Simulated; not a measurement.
# How the atoms sit in Li₆WO₆

Li₆WO₆ in the trigonal space group R3̄; a = 5.604 Å and c = 13.372 Å. Cell and atoms were relaxed with LDA.

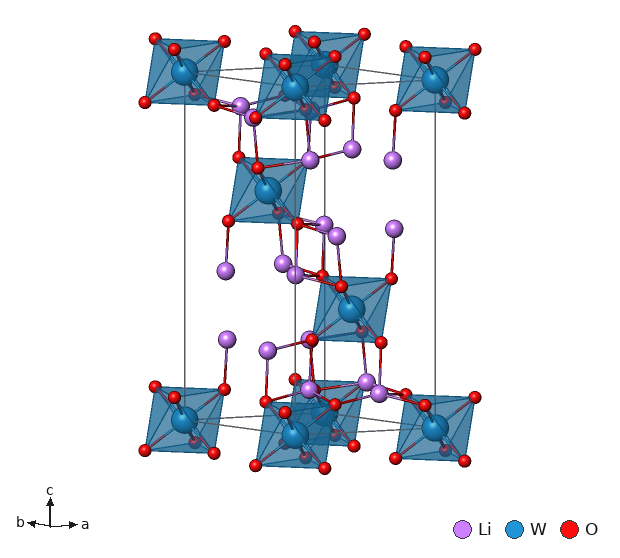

The W atoms sit inside the shaded polyhedra. Thin lines mark the conventional cell. Atoms beyond the cell are drawn where they complete the neighbours of those inside.

Each Li has four O neighbours, one at 1.86 Å and three at 1.95–2.01 Å. Each W has six O neighbours, 1.92 Å away, at the corners of a regular octahedron. No two WO₆ octahedra have an atom in common. Each O is bound to four Li and one W. The bonds link all atoms into one three-dimensional net.

The conventional cell holds 3 formula units in 363.6 Å³, which makes a density of 4.40 g/cm³. The structure is taken as given: this run doesn't tell whether it is the form that the compound takes at room conditions.

The run (cell relaxation, LDA, Li6WO6, 13 atoms, k-mesh 6×6×6, cutoff 420 eV) took 2 min on 1 thread of Arm Neoverse V1, shared host.
